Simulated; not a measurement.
# C₃H₇In: single points with varied inputs, part 2 of 2

Gaussian basis; the settings change from run to run.

### Step 8. PBE0/def2-TZVPP

Set apart from the defaults: a point charge of 0.50 e beside it, D3(BJ) dispersion.

in.yaml reads:

```yaml
crystal:
  periodic: [false, false, false]
  atoms:
    - {symbol: C, position_ang: [0.186704, 1.471330, 0.411497]}
    - {symbol: C, position_ang: [-0.011142, 0.181772, 0.134776]}
    - {symbol: C, position_ang: [-0.641383, -0.740798, 1.132108]}
    - {symbol: In, position_ang: [0.615114, -0.504172, -1.802346]}
    - {symbol: H, position_ang: [0.641468, 2.158971, -0.295563]}
    - {symbol: H, position_ang: [-0.102902, 1.899967, 1.372879]}
    - {symbol: H, position_ang: [-1.556450, -1.191384, 0.735051]}
    - {symbol: H, position_ang: [-0.895491, -0.221090, 2.062409]}
    - {symbol: H, position_ang: [0.023975, -1.573709, 1.380257]}
    - {symbol: H, position_ang: [1.326605, 0.671131, -2.849878]}
    - {symbol: H, position_ang: [0.413502, -2.152016, -2.281189]}
basis:
  gaussian: {orbitals: def2-TZVPP, point_charges: [{charge: 0.50, position_ang: [5.788, 0.267, -0.456]}]}
hamiltonian: {xc: {name: PBE0}, dispersion: d3bj}
```

Started as:

```console
> dft run in.yaml --threads 4 --pin off --events-out ev --progress --plain --max-ram 10444MiB
```

The program printed:

```text
Functional definition: PBE0
  name "PBE0"
  cite "Adamo & Barone, J. Chem. Phys. 110, 6158 (1999) doi:10.1063/1.478522"
  cite "Perdew, Burke & Ernzerhof, Phys. Rev. Lett. 77, 3865 (1996) doi:10.1103/PhysRevLett.77.3865"
  parent pbe
  parameter a = 0.25
  parameter kappa = 0.804
  parameter beta = 0.06672455060314922
  exchange = (1 - a)*pbe_x(kappa = kappa, mu = beta*pi^2/3) + a*exact_x
  correlation = pbe_c(beta = beta)
1434 factors; their error is unknown
mean field evaluation 1: about -8385.0912 eV, gradient 6.2e1 eV
mean field evaluation 2: about -8361.5493 eV, gradient 1.0e2 eV
mean field evaluation 4: about -8394.5052 eV, gradient 6.4e0 eV
mean field evaluation 8: about -8394.5922 eV, gradient 2.2e-1 eV
mean field evaluation 16: about -8394.6310 eV, gradient 2.4e-4 eV
mean field -8394.63101982 eV, -308.4969998933 hartree, gradient 5.8e-5 eV, S^2 0.000000; 0 other end points of the search recorded, 0 dependent functions left out
reference -8394.63106615 eV, -308.4970015956 hartree; 23, 23 occupied and 218, 218 virtual orbitals, 1434 factors
Total energy: -8394.82485927 eV, -308.5041233617 hartree
```

Run time: 2.6 s. Hardware: 4 threads of Arm Neoverse V2, shared host.

### Step 9. PBE0-DH/STO-3G

This run has charge +1, multiplicity 2, finite nuclei, a point charge of 2.00 e beside it.

in.yaml, as its differences from that of step 8:

```diff
@@ -15,3 +15,6 @@
 basis:
-  gaussian: {orbitals: def2-TZVPP, point_charges: [{charge: 0.50, position_ang: [5.788, 0.267, -0.456]}]}
-hamiltonian: {xc: {name: PBE0}, dispersion: d3bj}
+  gaussian: {orbitals: STO-3G, nuclear_model: gaussian, point_charges: [{charge: 2.00, position_ang: [4.884, -0.634, -0.444]}]}
+total_charge: 1
+magnetization: {spin_polarized: true, initial_magnetization: 1}
+hamiltonian: {xc: {name: PBE0-DH}}
+output: {forces: true}
```

The command is unchanged.

The program printed:

```text
Functional definition: PBE0-DH
  name "PBE0-DH"
  cite "Brémond & Adamo, J. Chem. Phys. 135, 024106 (2011) doi:10.1063/1.3604569"
  cite "Perdew, Burke & Ernzerhof, Phys. Rev. Lett. 77, 3865 (1996) doi:10.1103/PhysRevLett.77.3865"
  parameter a = 1/2
  parameter c = 1/8
  exchange = (1 - a)*pbe_x + a*exact_x
  correlation = (1 - c)*pbe_c + c*(mp2_os + mp2_ss)
669 factors; integrals over basis functions are off by at most 8.0e-5 eV
mean field evaluation 1: about -157846.5723 eV, gradient 1.8e1 eV
mean field evaluation 2: about -157846.5533 eV, gradient 1.8e1 eV
mean field evaluation 4: about -157849.8062 eV, gradient 8.9e0 eV
mean field evaluation 8: about -157850.6864 eV, gradient 2.7e-1 eV
mean field evaluation 16: about -157850.7608 eV, gradient 1.3e0 eV
mean field evaluation 32: about -157850.3380 eV, gradient 5.3e0 eV
mean field evaluation 64: about -157850.8026 eV, gradient 1.0e-2 eV
mean field -157850.80270228 eV, -5800.9100041919 hartree, gradient 2.3e-6 eV, S^2 0.763007; 5 other end points of the search recorded, 0 dependent functions left out
21 core orbitals not correlated: weight in the atoms' cores, before any rotation towards them, 1.000 or more for the frozen orbitals, at most 0.000 for the correlated occupied ones
reference -157850.80271579 eV, -5800.9100046882 hartree; 16, 15 occupied and 12, 13 virtual orbitals, 669 factors
second order -7.35944931 eV of doubles, -0.00000000 eV of singles
the calculation of the forces begins
Total energy: -157851.72264695 eV, -5800.9438115349 hartree
Atom 0 at     0.186704     1.471330     0.411497 Å, force     0.540631    -0.392605    -1.825775 eV/Å
Atom 1 at    -0.011142     0.181772     0.134776 Å, force     0.301876     1.302462     1.081767 eV/Å
Atom 2 at    -0.641383    -0.740798     1.132108 Å, force    -0.316429    -2.315934    -0.690022 eV/Å
Atom 3 at     0.615114    -0.504172    -1.802346 Å, force    -0.970981    -0.304344    -2.320887 eV/Å
Atom 4 at     0.641468     2.158971    -0.295563 Å, force    -0.013429     0.683533    -0.277511 eV/Å
Atom 5 at    -0.102902     1.899967     1.372879 Å, force    -0.076786     0.066915     0.633141 eV/Å
Atom 6 at    -1.556450    -1.191384     0.735051 Å, force    -0.374340    -0.056287     0.083276 eV/Å
Atom 7 at    -0.895491    -0.221090     2.062409 Å, force    -0.014246     0.599813     0.057767 eV/Å
Atom 8 at     0.023975    -1.573709     1.380257 Å, force     0.080448    -0.143277     0.149901 eV/Å
Atom 9 at     1.326605     0.671131    -2.849878 Å, force    -0.423547    -0.722575     1.715340 eV/Å
Atom 10 at     0.413502    -2.152016    -2.281189 Å, force     0.125960     1.353290     1.240780 eV/Å
Dipole moment:    -0.407458     0.237587     0.430806 e Å
```

Run time: 7 s. Hardware: 4 threads of Arm Neoverse V2, shared host.

Largest force 2.534 eV/Å, ⟨S²⟩ 0.763.

### Step 10. PBE0/def2-TZVPP

Set apart from the defaults: unrestricted orbitals, D3(BJ) with three-body dispersion, the search for lower states set to full.

in.yaml, as its differences from that of step 9:

```diff
@@ -15,6 +15,5 @@
 basis:
-  gaussian: {orbitals: STO-3G, nuclear_model: gaussian, point_charges: [{charge: 2.00, position_ang: [4.884, -0.634, -0.444]}]}
-total_charge: 1
-magnetization: {spin_polarized: true, initial_magnetization: 1}
-hamiltonian: {xc: {name: PBE0-DH}}
-output: {forces: true}
+  gaussian: {orbitals: def2-TZVPP}
+magnetization: {spin_polarized: true, initial_magnetization: 0}
+hamiltonian: {xc: {name: PBE0}, dispersion: d3bjatm}
+scf: {lower_state_search: full}
```

Launched as before.

The program printed:

```text
Functional definition: PBE0
  name "PBE0"
  cite "Adamo & Barone, J. Chem. Phys. 110, 6158 (1999) doi:10.1063/1.478522"
  cite "Perdew, Burke & Ernzerhof, Phys. Rev. Lett. 77, 3865 (1996) doi:10.1103/PhysRevLett.77.3865"
  parent pbe
  parameter a = 0.25
  parameter kappa = 0.804
  parameter beta = 0.06672455060314922
  exchange = (1 - a)*pbe_x(kappa = kappa, mu = beta*pi^2/3) + a*exact_x
  correlation = pbe_c(beta = beta)
1434 factors; their error is unknown
mean field evaluation 1: about -8385.1269 eV, gradient 4.4e1 eV
mean field evaluation 2: about -8363.3937 eV, gradient 7.2e1 eV
mean field evaluation 4: about -8394.5176 eV, gradient 4.4e0 eV
mean field evaluation 8: about -8394.6017 eV, gradient 6.3e-2 eV
mean field evaluation 16: about -8394.6404 eV, gradient 7.4e-5 eV
mean field -8394.64038074 eV, -308.4973439007 hartree, gradient 2.5e-5 eV, S^2 0.000000; 0 other end points of the search recorded, 0 dependent functions left out
reference -8394.64042666 eV, -308.4973455882 hartree; 23, 23 occupied and 218, 218 virtual orbitals, 1434 factors
Total energy: -8394.83404069 eV, -308.5044607725 hartree
```

It took 6.5 s on 4 threads of Arm Neoverse V2, shared host; peak memory 0.93 GiB.

⟨S²⟩ 0.000.

### Step 11. All runs side by side

| level | charge | multiplicity | geometry | functions | energy (eV) | time |
| --- | --- | --- | --- | --- | --- | --- |
| RPBE/def2-mTZVP | 0 | 1 | shaken, point charge | 114 | -8399.537 | 1.3 s |
| PBE-QIDH/def2-TZVP | 0 | 1 | shaken | 185 | -8387.236 | 11 s |
| RPBE/def2-TZVP | -1 | 2 | relaxed, point charge | 185 | -8403.965 | 18 s |
| SPW92/def2-SVP | 0 | 1 | shaken | 103 | -8352.077 | 0.8 s |
| r2SCAN0/def2-TZVPP | 0 | 1 | scaled | 241 | -8396.983 | 4.5 s |
| PBE-QIDH/def2-mTZVP | 0 | 1 | relaxed, point charge | 114 | -8385.262 | 4.9 s |
| PBE0/def2-TZVPP | 0 | 1 | relaxed, point charge | 241 | -8394.825 | 2.6 s |
| PBE0-DH/STO-3G | 1 | 2 | relaxed, point charge | 49 | -157851.723 | 7 s |
| PBE0/def2-TZVPP | 0 | 1 | relaxed | 241 | -8394.834 | 6.5 s |

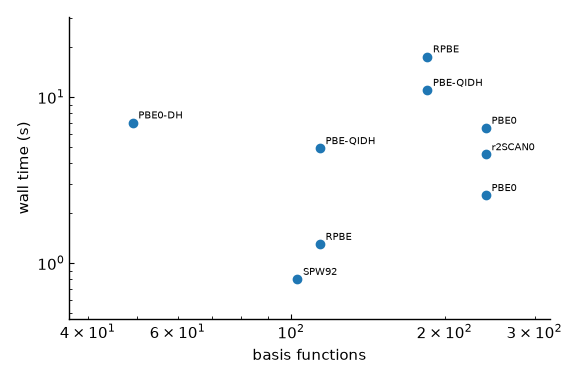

Wall time against the number of basis functions (shared host).

### Step 12. Outcome

This closing draws on all 2 parts.

```
quantity                  value
    runs                      9
quickest  SPW92/def2-SVP, 0.8 s
 slowest   RPBE/def2-TZVP, 18 s
```

**Reading.** The runs differ in state or geometry as well as level, so their energies can't be set against each other. RPBE/def2-TZVP took 22 times as long as SPW92/def2-SVP. The jobs differ in tasks and options as well as level.
